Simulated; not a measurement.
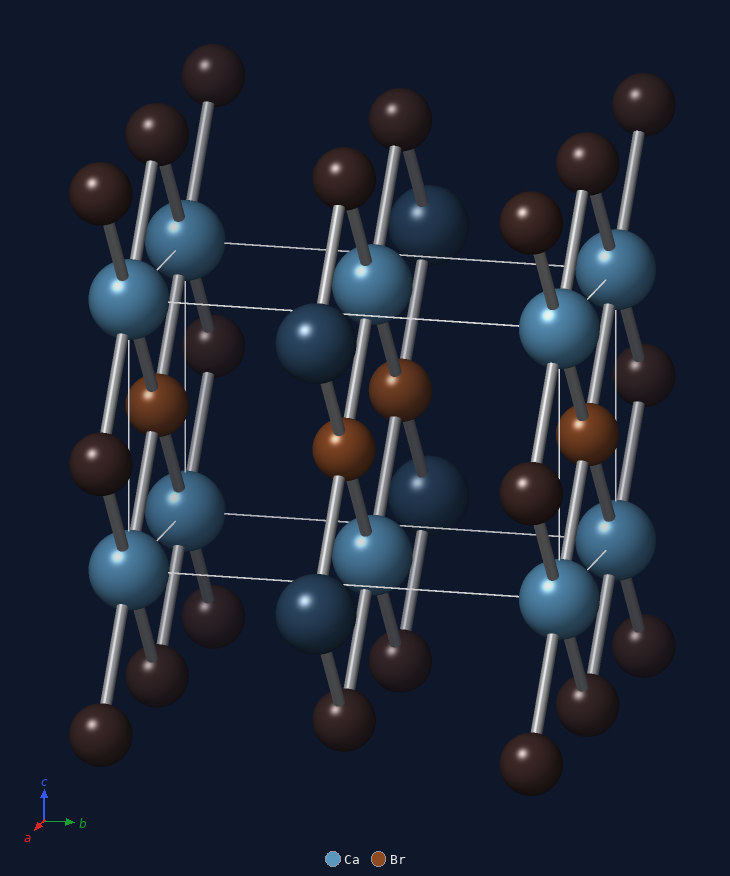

The image is a ball-and-stick drawing of a crystal, viewed slightly off an axis. One conventional unit cell is framed, with atoms on its boundary repeated. Atoms outside the box are added where they are bonded to one inside, in fainter colours. Cell: a = 3.83 Å, b = 7.44 Å, c = 4.71 Å, α = 90.00°, β = 90.00°, γ = 90.00°.

The structure was taken from a structure type filled with these elements by a generator (whether the compound takes this form wasn't checked). Earlier steps of the study may have refined or changed the cell and positions. The program was used for an electronic-structure calculation on it.

### Characterise what is shown.

The structure is one of CaBr. It is base-centred orthorhombic, space group Cmmm (No. 65). In the cell are 2 Ca, 2 Br, which makes 2 formula units. Ca is linked to four Br in a distorted square planar arrangement at about 3.0 Å. Br is surrounded by four Ca in a distorted square planar arrangement at about 3.0 Å. The bonds build CaBr layers parallel to (010).

Electronic-structure method: DFT PBE, scalar-relativistic, plane waves, PAW. Parameters: 420 eV cutoff, k-points about 0.12 Å⁻¹ apart, Gaussian smearing of 0.1 eV, no spin polarisation.

### Predict the gap.

A metal: bands cross the Fermi level.

### How are the electrons shared out in a Bader analysis?

Ca +0.97 e; Br -0.97 e.

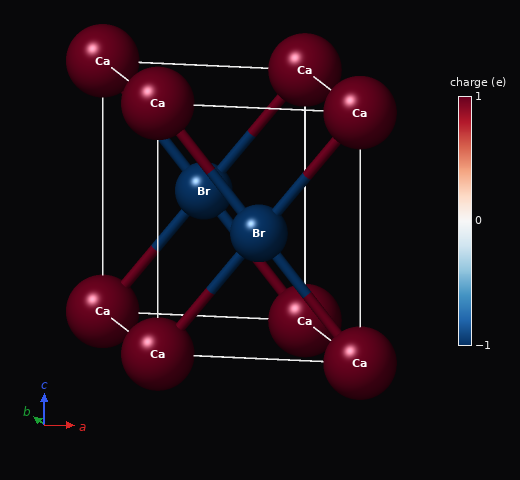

The atoms coloured by those charges. The run's cell of 2 atoms is drawn in a reduced setting, so axes and origin can differ from the first picture.

### Does this geometry sit at a stationary point of the energy?

Yes. All forces vanish to within 0.01 eV/Å. The pressure is 0.0 GPa, close to zero.

The PBE single point behind this (2 atoms in its input) took 54 s of wall time on one thread of Arm Neoverse V2, with a peak memory of 0.82 GiB. The command was `dft run input.yaml --threads 1 --pin off --max-ram 2048MiB --backend cpu --events-out ev --progress --plain --runs-dir out`. The host was shared, so the time is rough. The program was a development build.
